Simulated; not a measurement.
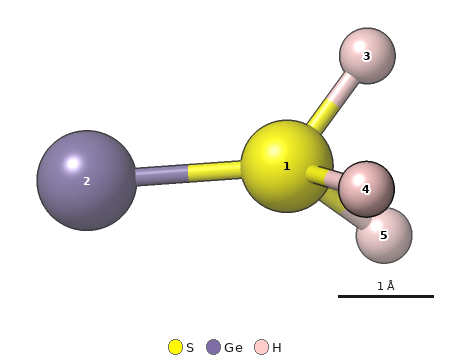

Figure 1. The structure as given in the input (ball-and-stick view, seen at a tilt; atoms are numbered from 1 in the order of the input). Sticks mark near contacts. Bond lengths as drawn: Ge–S 2.12 Å and H–S 1.45 Å.

## Single-point calculation, with input and output: GeH$_{3}$S (charge −1)

- system: GeH$_{3}$S, charge −1
- method: RKS B3LYP-D4/def2-TZVPPD

The geometry comes from this level: PBE0-D4/def2-TZVPD.

Input
```yaml
crystal:
  periodic: [false, false, false]
  atoms:
    - {symbol: S, position_ang: [0.116883, -0.025405, 0.128668]}
    - {symbol: Ge, position_ang: [1.526116, -0.331674, 1.679946]}
    - {symbol: H, position_ang: [-0.938302, 0.970529, 0.045692]}
    - {symbol: H, position_ang: [0.360752, 0.294794, -1.267823]}
    - {symbol: H, position_ang: [-0.881865, -0.948145, -0.384384]}
basis:
  gaussian: {orbitals: "def2-TZVPPD.json"}
total_charge: -1
hamiltonian: {xc: {name: B3LYP}, dispersion: d4}
```

Machine: 2 threads of Intel Xeon @ 2.50GHz, 180 GiB of memory available, shared host.

Launched with:
```bash
dft run in.yaml --threads 2 --pin off --events-out ev --progress --plain --max-ram 4352MiB
```

Log
```
Functional definition: B3LYP
  name "B3LYP"
  cite "Stephens, Devlin, Chabalowski & Frisch, J. Phys. Chem. 98, 11623 (1994) doi:10.1021/j100096a001"
  cite "Becke, Phys. Rev. A 38, 3098 (1988) doi:10.1103/PhysRevA.38.3098"
  cite "Lee, Yang & Parr, Phys. Rev. B 37, 785 (1988) doi:10.1103/PhysRevB.37.785"
  cite "Vosko, Wilk & Nusair, Can. J. Phys. 58, 1200 (1980) doi:10.1139/p80-159"
  parameter a0 = 0.2
  parameter ax = 0.72
  parameter ac = 0.81
  exchange = (1 - a0 - ax)*slater_x + ax*b88_x + a0*exact_x
  correlation = (1 - ac)*vwn_rpa_c + ac*lyp_c
935 factors; their error is unknown
mean field evaluation 1: about -67394.1252 eV, gradient 4.2e1 eV
mean field evaluation 2: about -67348.4354 eV, gradient 1.1e2 eV
mean field evaluation 4: about -67400.2332 eV, gradient 1.2e1 eV
mean field evaluation 8: about -67400.6884 eV, gradient 1.8e-1 eV
mean field evaluation 16: about -67400.8890 eV, gradient 1.0e-4 eV
mean field -67400.88902753 eV, -2476.9369857982 hartree, gradient 1.8e-5 eV, S^2 0.000000; 0 other end points of the search recorded, 0 dependent functions left out
reference -67400.88927331 eV, -2476.9369948305 hartree; 26, 26 occupied and 130, 130 virtual orbitals, 935 factors
Total energy: -67401.08892446 eV, -2476.9443318750 hartree
```

Key numbers

| quantity | value |
| --- | --- |
| outcome | converged |
| total energy | −67401.0889 eV |
| mean-field energy | −67400.8893 eV |
| dispersion energy | −0.1997 eV |
| SCF solution under orbital rotations | stable |
| wall time | 5.5 s (CPU time 10 s) |
| peak memory | 0.33 GiB |
